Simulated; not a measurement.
## Geometry relaxation of SiH$_{4}$

System: SiH$_{4}$.
Method: RKS PBE0-D4/def2-TZVP.

Figures and captions count atoms from 1; the log counts them from 0 in places.

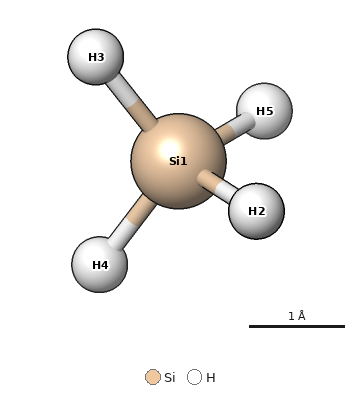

**Figure 1.** The input geometry (ball-and-stick view, seen at a tilt; atoms are numbered from 1 in the order of the input). Bond lengths as drawn: H–Si 1.48 to 1.49 Å.

The input:
```yaml
crystal:
  periodic: [false, false, false]
  atoms:
    - {symbol: Si, position_ang: [-0.142974, 0.010465, -1.386288]}
    - {symbol: H, position_ang: [-1.045407, 0.885499, -0.597974]}
    - {symbol: H, position_ang: [-0.644064, -1.385829, -1.361231]}
    - {symbol: H, position_ang: [1.229610, 0.064016, -0.824822]}
    - {symbol: H, position_ang: [-0.109499, 0.489862, -2.793277]}
basis:
  gaussian: {orbitals: def2-TZVP}
hamiltonian: {xc: pbe0, dispersion: d4}
relax: {f_tol: 0.005, max_steps: 200}
```

Run on 4 threads of Arm Neoverse V1, 23 GiB of memory available, shared host.

Run as:
```bash
dft run in.yaml --threads 4 --pin off --events-out ev --progress --plain --max-ram 9574MiB
```

What the program printed:
```
Functional definition: PBE0
  name "PBE0"
  cite "Adamo & Barone, J. Chem. Phys. 110, 6158 (1999) doi:10.1063/1.478522"
  cite "Perdew, Burke & Ernzerhof, Phys. Rev. Lett. 77, 3865 (1996) doi:10.1103/PhysRevLett.77.3865"
  parent pbe
  parameter a = 0.25
  parameter kappa = 0.804
  parameter beta = 0.06672455060314922
  exchange = (1 - a)*pbe_x(kappa = kappa, mu = beta*pi^2/3) + a*exact_x
  correlation = pbe_c(beta = beta)
444 factors; their error is unknown
mean field evaluation 1: about -7938.7869 eV, gradient 8.5e0 eV
mean field evaluation 2: about -7939.0058 eV, gradient 3.9e0 eV
mean field evaluation 4: about -7939.0506 eV, gradient 8.0e-2 eV
mean field evaluation 8: about -7939.0849 eV, gradient 5.0e-4 eV
mean field -7939.08485180 eV, -291.7559869988 hartree, gradient 1.6e-5 eV, S^2 0.000000; 0 other end points of the search recorded, 0 dependent functions left out
the calculation of the forces begins
reference -7939.08487810 eV, -291.7559879652 hartree; 9, 9 occupied and 52, 52 virtual orbitals, 444 factors
relax step   1: F+E_penalty+E_count = -7939.11943303 eV  Δ(F+E_penalty+E_count) = +0.000e0 eV  max|allowed force component| = 1.190e-1 eV/Å  Δτ_max = 0.0000 Å  (18 SCF iters, accepted)
these checks for a lower state are left out or cut short: starts, cluster_reference, orbital_swaps, neighbouring_geometries, increment
444 factors; their error is unknown
mean field evaluation 16: about -7939.0854 eV, gradient 2.8e-5 eV
mean field -7939.08536774 eV, -291.7560059592 hartree, gradient 2.8e-5 eV, S^2 0.000000; 0 other end points of the search recorded, 0 dependent functions left out
the calculation of the forces begins
reference -7939.08539404 eV, -291.7560069257 hartree; 9, 9 occupied and 52, 52 virtual orbitals, 444 factors
relax step   2: F+E_penalty+E_count = -7939.11994917 eV  Δ(F+E_penalty+E_count) = -5.161e-4 eV  max|allowed force component| = 1.667e-2 eV/Å  Δτ_max = 0.0079 Å  (20 SCF iters, accepted)
these checks for a lower state are left out or cut short: starts, cluster_reference, orbital_swaps, neighbouring_geometries, increment
444 factors; their error is unknown
mean field -7939.08540048 eV, -291.7560071625 hartree, gradient 5.4e-5 eV, S^2 0.000000; 0 other end points of the search recorded, 0 dependent functions left out
the calculation of the forces begins
reference -7939.08542678 eV, -291.7560081289 hartree; 9, 9 occupied and 52, 52 virtual orbitals, 444 factors
relax step   3: F+E_penalty+E_count = -7939.11998191 eV  Δ(F+E_penalty+E_count) = -3.275e-5 eV  max|allowed force component| = 1.422e-4 eV/Å  Δτ_max = 0.0019 Å  (14 SCF iters, accepted)
444 factors; their error is unknown
mean field evaluation 32: about -7939.0854 eV, gradient 2.9e-5 eV
```

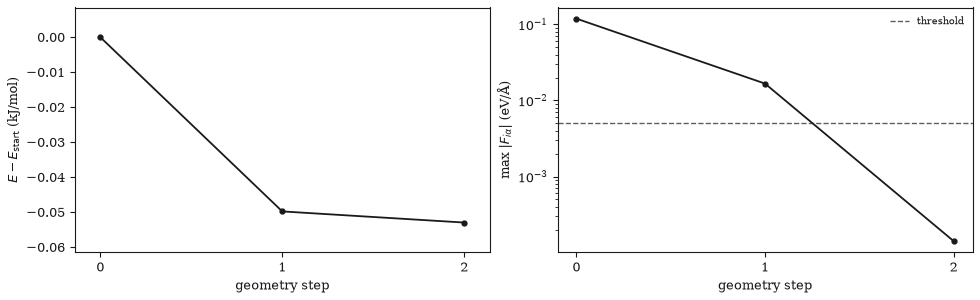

**Figure 2.** Progress of the relaxation, step by step (the first geometry is step 0 here and step 1 in the log). Si1 moves most after the best rigid fit: 0.007 Å. Largest moves by element: Si 0.007 Å, H 0.005 Å. The energy falls by 0.05 kJ/mol in 2 geometry steps. The largest force component goes from 0.12 to 0.00014 eV/Å. (Atoms are counted from 1 in the order of the input.)

```
mean field -7939.08540048 eV, -291.7560071625 hartree, gradient 5.4e-5 eV, S^2 0.000000; 1 other end points of the search recorded, 0 dependent functions left out
the calculation of the forces begins
reference -7939.08542678 eV, -291.7560081289 hartree; 9, 9 occupied and 52, 52 virtual orbitals, 444 factors
Total energy: -7939.12000821 eV, -291.7572789730 hartree
Atom 0 at    -0.142468     0.012801    -1.392717 Å, force     0.000043     0.000048    -0.000084 eV/Å
Atom 1 at    -1.043681     0.882141    -0.594897 Å, force     0.000021    -0.000044    -0.000036 eV/Å
Atom 2 at    -0.643331    -1.384451    -1.357030 Å, force     0.000010     0.000046     0.000015 eV/Å
Atom 3 at     1.226890     0.062445    -0.821009 Å, force    -0.000073    -0.000011    -0.000038 eV/Å
Atom 4 at    -0.109744     0.491077    -2.797939 Å, force    -0.000001    -0.000038     0.000142 eV/Å
Dipole moment:    -0.000002    -0.000001     0.000002 e Å
```

Trajectory as extended XYZ (Å, eV, eV/Å), 3 frames, from step=1 to step=3:
```
5
Properties=species:S:1:pos:R:3:forces:R:3 step=1 energy=-7939.11943
Si   -0.1430    0.0105   -1.3863    0.0101   0.0435  -0.1190
H    -1.0454    0.8855   -0.5980   -0.0040  -0.0082   0.0325
H    -0.6441   -1.3858   -1.3612   -0.0037  -0.0147   0.0289
H     1.2296    0.0640   -0.8248    0.0003  -0.0102   0.0317
H    -0.1095    0.4899   -2.7933   -0.0026  -0.0104   0.0258
5
Properties=species:S:1:pos:R:3:forces:R:3 step=2 energy=-7939.11995
Si   -0.1424    0.0132   -1.3937    0.0008   0.0018  -0.0044
H    -1.0430    0.8810   -0.5942   -0.0049   0.0074  -0.0020
H    -0.6430   -1.3838   -1.3558   -0.0027  -0.0063  -0.0061
H     1.2259    0.0620   -0.8201    0.0068   0.0025  -0.0041
H    -0.1098    0.4916   -2.7998    0.0000  -0.0053   0.0167
5
Properties=species:S:1:pos:R:3:forces:R:3 step=3 energy=-7939.11998
Si   -0.1425    0.0128   -1.3927    0.0000   0.0000  -0.0001
H    -1.0437    0.8821   -0.5949    0.0000   0.0000   0.0000
H    -0.6433   -1.3845   -1.3570    0.0000   0.0000   0.0000
H     1.2269    0.0624   -0.8210   -0.0001   0.0000   0.0000
H    -0.1097    0.4911   -2.7979    0.0000   0.0000   0.0001
```

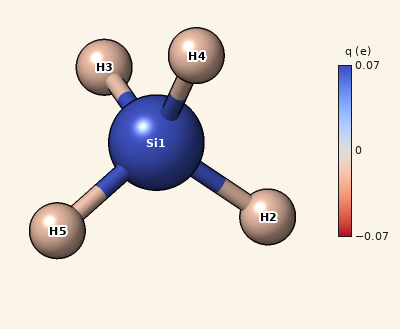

**Figure 3.** Mulliken charges, as the colour of each atom (ball-and-stick view, seen at a tilt; atoms are numbered from 1 in the order of the input; Mulliken charges depend strongly on the basis). By element: Si +0.07 and H −0.02 e.

Results in brief:

| quantity | value |
| --- | --- |
| outcome | converged |
| total energy | −7939.1200 eV |
| mean-field energy | −7939.0854 eV |
| dispersion energy | −0.0346 eV |
| SCF solution under orbital rotations | stable |
| largest force (length of the vector) at the end | under 0.001 eV/Å |
| dipole moment | 0.00 D |
| wall time | 0.95 s (CPU time 3 s) |
| peak memory | 0.54 GiB |
